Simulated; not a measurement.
# Relaxation around an O vacancy in V₂Cd₂O₇

An O vacancy in V₂Cd₂O₇, a crystal with space group C2/m: charge state +1, in a supercell of 43 atoms whose total spin moment was set to 1 μB. The atoms were relaxed with PBEsol.

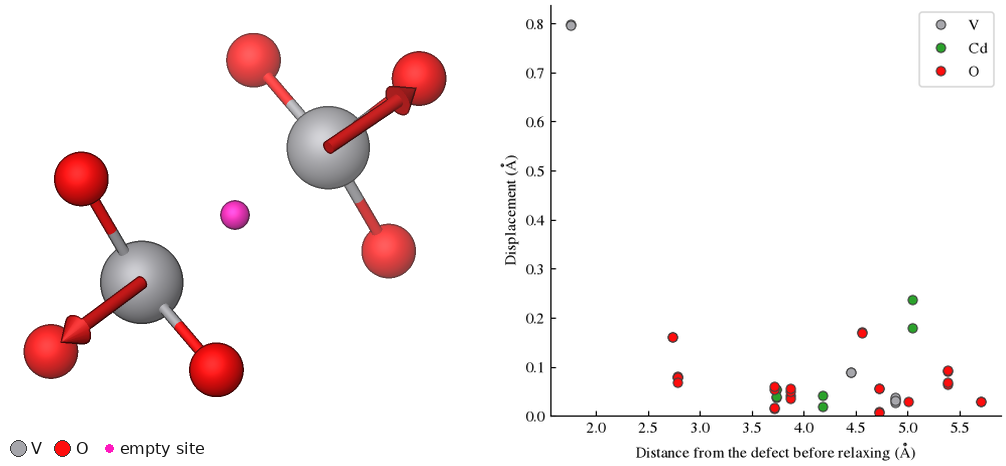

Left: the surroundings of the defect before relaxing, with arrows 2 times as long as the displacements. Right: how far each atom moves.

The nearest neighbours of the empty site are two V. Their distance from it grows from 1.75 to 2.55 Å on average. Two O from farther out come as near as that, 2.59 Å away. The largest displacement is 0.80 Å; beyond 3.8 Å, half the shortest distance between a defect and its periodic image, no atom moves by more than 0.24 Å.

Cost of the run (relaxation of atoms, PBEsol, spin-polarised, V8Cd8O27, 43 atoms, charge +1, k-mesh 1×1×1, cutoff 420 eV): 4.6 min of wall time on 4 threads of Arm Neoverse V2, shared host.
